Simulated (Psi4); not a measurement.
**CAM-B3LYP/aug-cc-pVDZ run of C2H3FO (acetyl fluoride)**

What is the energy change on altering one bond length of C2H3FO (acetyl fluoride) at CAM-B3LYP/aug-cc-pVDZ? 

The results are computed with Psi4 1.11.

**Measured values to compare with.**

From NIST CCCBDB, for the gas: dipole moment 2.96 D.

The results are compared with them further down.

### Step 1. The molecule

The species is C2H3FO (7 atoms), meant as a singlet with charge 0. As SMILES, `CC(=O)F`. Geometry: relaxed at PBE0-D4/def2-TZVP.

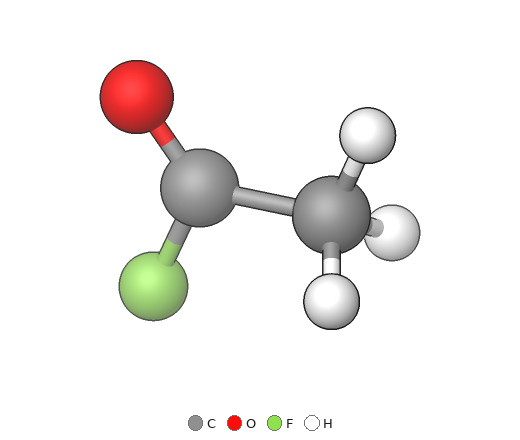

Viewed from a chosen angle; carbon grey, oxygen red, fluorine green, hydrogen white.

### Step 2. Energy and forces at CAM-B3LYP/aug-cc-pVDZ

Contents of calc.py:

```python
import psi4

psi4.set_memory(1600000000)
psi4.set_num_threads(1)
psi4.set_output_file('c2h3fo.out', False)

m = psi4.geometry("""
0 1
C
C 1 1.487591
O 2 1.179108 1 129.23661
F 2 1.351327 3 120.21988 1 -179.99686
H 1 1.086721 2 109.93339 3 0.00208
H 1 1.091693 5 110.35991 2 -120.7854
H 1 1.091703 5 110.35909 6 -118.42866
units angstrom
symmetry c1
""")

psi4.set_options({
    'basis': 'aug-cc-pVDZ',
    'puream': True,
    'e_convergence': 1e-09,
    'd_convergence': 1e-08,
    'scf_type': 'pk',
    'dft_radial_points': 99,
    'dft_spherical_points': 590,
})

energy_value, wavefunction = psi4.gradient('cam-b3lyp', return_wfn=True)
psi4.oeprop(wavefunction, 'QUADRUPOLE', 'MULLIKEN_CHARGES', 'LOWDIN_CHARGES', title='CAM-B3LYP')
print('gradient / Eh bohr^-1')
print(energy_value.np.round(6))
print(f'energy = {wavefunction.energy():.10f} Eh')
```

The run is started by

```bash
$ python calc.py
```

c2h3fo.out:

```text
[...]
  Running in c1 symmetry.
[...]
  Nuclear repulsion =  119.233290192534483
[...]
  Multiplicity = 1
[...]
  Nalpha       = 16
  Nbeta        = 16
[...]
    Number of basis functions: 119
[...]
   @RKS iter   1:  -252.81184533086167   -3.89876e-01   6.16166e-03 ADIIS/DIIS
[...]
   @RKS iter  12:  -253.03999714778021   -9.37916e-13   1.69268e-09 DIIS
[...]
  @RKS Final Energy:  -253.03999714778021
   => Energetics <=
    Nuclear Repulsion Energy =            119.2332901925344828
    One-Electron Energy =                -582.9851893981664261
    Two-Electron Energy =                 233.4376555430351630
    DFT Exchange-Correlation Energy =     -22.7257534851834286
    Empirical Dispersion Energy =           0.0000000000000000
    VV10 Nonlocal Energy =                  0.0000000000000000
    Total Energy =                       -253.0399971477802126
[...]
  -Total Gradient:
     Atom            X                  Y                   Z
    ------   -----------------  -----------------  -----------------
       1       -0.000002661708    -0.000602156875     0.000067790001
       2       -0.000007505940     0.000985146798     0.009568529202
       3        0.000002684375     0.008527602359    -0.008078887027
       4        0.000001526629    -0.009525326957    -0.004611849032
       5        0.000000828684     0.003881429239     0.001031972073
       6        0.002980756299    -0.001632169293     0.001017884470
       7       -0.002975618957    -0.001629420284     0.001013307449
[...]
 Multipole Moments:
 ------------------------------------------------------------------------------------
     Multipole            Electronic (a.u.)      Nuclear  (a.u.)        Total (a.u.)
 ------------------------------------------------------------------------------------
 L = 1.  Multiply by 2.5417464519 to convert [e a0] to [Debye]
 Dipole X            :          0.0000700           -0.0000884           -0.0000184
 Dipole Y            :          1.6476961           -1.4380426            0.2096535
 Dipole Z            :          4.3983027           -5.5793643           -1.1810616
 Magnitude           :                                                    1.1995253
 L = 2.  Multiply by 1.3450342976 to convert [e a0^2] to [Debye ang]
 Quadrupole XX       :        -21.5578633            5.5217487          -16.0361146
 Quadrupole XY       :         -0.0024379            0.0023447           -0.0000932
[...]
  Mulliken Charges: (a.u.)
   Center  Symbol    Alpha    Beta     Spin     Total
       1     C     2.64618  2.64618  0.00000  0.70765
       2     C     2.69636  2.69636  0.00000  0.60728
       3     O     4.18010  4.18010  0.00000 -0.36021
       4     F     4.71513  4.71513  0.00000 -0.43025
       5     H     0.60355  0.60355  0.00000 -0.20710
       6     H     0.57935  0.57935  0.00000 -0.15870
       7     H     0.57934  0.57934  0.00000 -0.15868
   Total alpha = 16.00000, Total beta = 16.00000, Total charge =  0.00000
  Lowdin Charges: (a.u.)
[...]
```

The script printed:

```text
gradient / Eh bohr^-1
[[-3.000e-06 -6.020e-04  6.800e-05]
 [-8.000e-06  9.850e-04  9.569e-03]
 [ 3.000e-06  8.528e-03 -8.079e-03]
 [ 2.000e-06 -9.525e-03 -4.612e-03]
 [ 1.000e-06  3.881e-03  1.032e-03]
 [ 2.981e-03 -1.632e-03  1.018e-03]
 [-2.976e-03 -1.629e-03  1.013e-03]]
energy = -253.0399971478 Eh
```

Wall time 38 s (1 thread of Intel Xeon 6975P-C (Granite Rapids), shared host); peak memory 0.92 GiB.

### Step 3. The distorted shape

Contents of calc.in:

```
memory 1600 MB

molecule {
  C
  C 1 1.487591
  O 2 1.179108 1 129.23661
  F 2 1.351327 3 120.21988 1 -179.99686
  H 1 1.086721 2 109.93339 3 0.00208
  H 1 1.4192 5 110.35991 2 -120.7854
  H 1 1.091703 5 110.35909 6 -118.42866
  symmetry c1
}

set puream true
set e_convergence 1e-09
set d_convergence 1e-08
set scf_type pk
set dft_radial_points 99
set dft_spherical_points 590

e, wfn = gradient("cam-b3lyp/aug-cc-pVDZ", return_wfn=True)
oeprop(wfn, "WIBERG_LOWDIN_INDICES", "MULLIKEN_CHARGES", "QUADRUPOLE")
```

The run is started by

```bash
$ psi4 calc.in calc.out -n 1
```

calc.out:

```text
[...]
  Running in c1 symmetry.
[...]
  Nuclear repulsion =  118.113732887502891
[...]
  Multiplicity = 1
[...]
  Nalpha       = 16
  Nbeta        = 16
[...]
    Number of basis functions: 119
[...]
   @RKS iter   1:  -252.76406846923010   -4.50357e-01   6.12855e-03 ADIIS/DIIS
[...]
   @RKS iter  12:  -253.00305951834275   -3.41061e-12   2.69604e-09 DIIS
[...]
  @RKS Final Energy:  -253.00305951834275
   => Energetics <=
    Nuclear Repulsion Energy =            118.1137328875028913
    One-Electron Energy =                -580.7800291307878524
    Two-Electron Energy =                 232.3183035919397810
    DFT Exchange-Correlation Energy =     -22.6550668669976112
    Empirical Dispersion Energy =           0.0000000000000000
    VV10 Nonlocal Energy =                  0.0000000000000000
    Total Energy =                       -253.0030595183427522
[...]
  -Total Gradient:
     Atom            X                  Y                   Z
    ------   -----------------  -----------------  -----------------
       1        0.063654321346    -0.039077441123     0.025623857762
       2        0.005887699132    -0.004831259798     0.011841018325
       3       -0.000693903413     0.009880626149    -0.007362189631
       4       -0.000933942562    -0.008596022494    -0.004918430013
       5        0.004215593198     0.002473791847     0.002829503781
       6       -0.073210086603     0.044788000184    -0.030960775884
       7        0.001075857263    -0.004633665700     0.002946712222
[...]
 Multipole Moments:
 ------------------------------------------------------------------------------------
     Multipole            Electronic (a.u.)      Nuclear  (a.u.)        Total (a.u.)
 ------------------------------------------------------------------------------------
 L = 1.  Multiply by 2.5417464519 to convert [e a0] to [Debye]
 Dipole X            :          0.2654141           -0.2393366            0.0260774
 Dipole Y            :          1.4844923           -1.2922794            0.1922129
 Dipole Z            :          4.5155071           -5.6781308           -1.1626237
 Magnitude           :                                                    1.1786941
 L = 2.  Multiply by 1.3450342976 to convert [e a0^2] to [Debye ang]
 Quadrupole XX       :        -23.4705420            7.4207049          -16.0498370
 Quadrupole XY       :          0.8881784           -1.0222095           -0.1340311
[...]
  Mulliken Charges: (a.u.)
   Center  Symbol    Alpha    Beta     Spin     Total
       1     C     2.85898  2.85898  0.00000  0.28205
       2     C     2.67107  2.67107  0.00000  0.65786
       3     O     4.17591  4.17591  0.00000 -0.35182
       4     F     4.71261  4.71261  0.00000 -0.42523
       5     H     0.61973  0.61973  0.00000 -0.23945
       6     H     0.36864  0.36864  0.00000  0.26272
       7     H     0.59306  0.59306  0.00000 -0.18612
   Total alpha = 16.00000, Total beta = 16.00000, Total charge =  0.00000
  Wiberg Bond Indices using Orthogonal Lowdin Orbitals:
[...]
```

Wall time 38 s (1 thread of Intel Xeon 6975P-C (Granite Rapids), shared host); peak memory 0.92 GiB.

### Step 4. Results

At CAM-B3LYP/aug-cc-pVDZ:

```
                                                         quantity          value
                                        first shape: total energy  -253.04000 Eh
                                       first shape: dipole moment         3.05 D
                                         first shape: HOMO energy      -10.55 eV
                                         first shape: LUMO energy        0.16 eV
                                       first shape: HOMO–LUMO gap       10.70 eV
                            first shape: largest force on an atom     0.604 eV/Å
                                    distorted shape: total energy  -253.00306 Eh
                                   distorted shape: dipole moment         3.00 D
                                     distorted shape: HOMO energy      -10.55 eV
                                     distorted shape: LUMO energy       -0.21 eV
                                   distorted shape: HOMO–LUMO gap       10.34 eV
                        distorted shape: largest force on an atom     4.692 eV/Å
energy change with the C1–H6 bond stretched from 1.092 to 1.419 Å       1.005 eV
```

With the C1–H6 bond stretched from 1.092 to 1.419 Å the energy rises by 1.01 eV (23 kcal/mol). The first shape isn't relaxed at this level, so the change isn't measured from a minimum. The largest force (first shape) is 0.60 eV/Å: the shape isn't a stationary point for this species at this level. The measured dipole moment is 2.96 D (NIST CCCBDB); the computed value is 0.09 D (3 %) too high.
